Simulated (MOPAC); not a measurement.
System: CdSnAs₂, space group I-42d (No. 122).

Input file:
```
import json
import numpy as np
from ase.io import read
from ase.calculators.mopac import MOPAC
from ase.units import GPa
from ase.eos import EquationOfState

atoms = read("CdSnAs2.xyz")
atoms = atoms.repeat((2, 2, 2))
calc = MOPAC(label="mopac", method="PM3", task="1SCF GRADIENTS THREADS=1 ITRY=200", relscf=0.01)
atoms.calc = calc
cell0, V, E = atoms.cell[:].copy(), [], []
for x in [0.94, 0.96, 0.98, 1.0, 1.02, 1.04, 1.06]:
    atoms.set_cell(cell0 * x ** (1 / 3), scale_atoms=True)
    V.append(atoms.get_volume() / len(atoms))
    E.append(atoms.get_potential_energy() / len(atoms))
    print(f"V {V[-1]:.4f} A^3/atom  E {E[-1]:.6f} eV/atom")
out = dict(V=V, E=E)
try:
    v0, e0, b = EquationOfState(V, E, eos="birchmurnaghan").fit()
    print(f"V0 {v0:.4f} A^3/atom  B0 {b / GPa:.1f} GPa")
except (ValueError, RuntimeError) as err:
    print("no fit:", err)
json.dump(out, open("results.json", "w"))
```

Run as:
```bash
python run.py
```

How it was computed, with MOPAC 23.2.5: tight-binding or semiempirical theory, no spin polarisation; energies at scaled volumes of the given cell, shape and fractions fixed, counted from the fit's minimum, third-order Birch-Murnaghan fit. Level: PM3.

- k mesh: 1×1×1
- potentials: the method's own minimal valence basis
- program settings: supercell 2,2,2, atoms in supercell 64

Describe the result: the energy against volume. The volume takes the values 26.72, 27.29, 27.86, 28.43, 29.00, 29.57, 30.14 Å³/atom.

A third-order Birch–Murnaghan fit gives V0 = 27.10 Å³/atom, B0 = 80.3 GPa and B′ = 4.0. The energy is 1.26 meV/atom at volume 26.72 Å³/atom and 71.26 meV/atom at 30.14 Å³/atom; the lowest computed point is at volume 27.29 Å³/atom (0.50 meV/atom), and no other minimum shows.

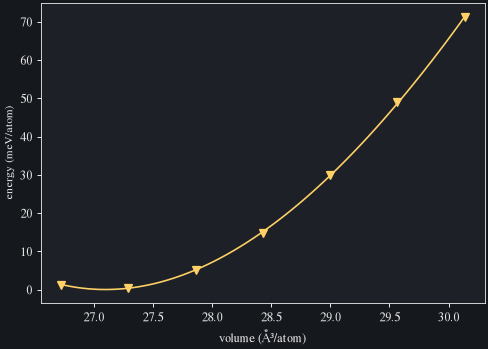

Caveats: gamma point supercell; shape and atomic fractions are frozen while scaling, which makes layered, chain and framework solids too stiff.

Cost: the MOPAC run behind this took 28 s on one thread of Arm Neoverse V1. The host was shared, so the time is rough.
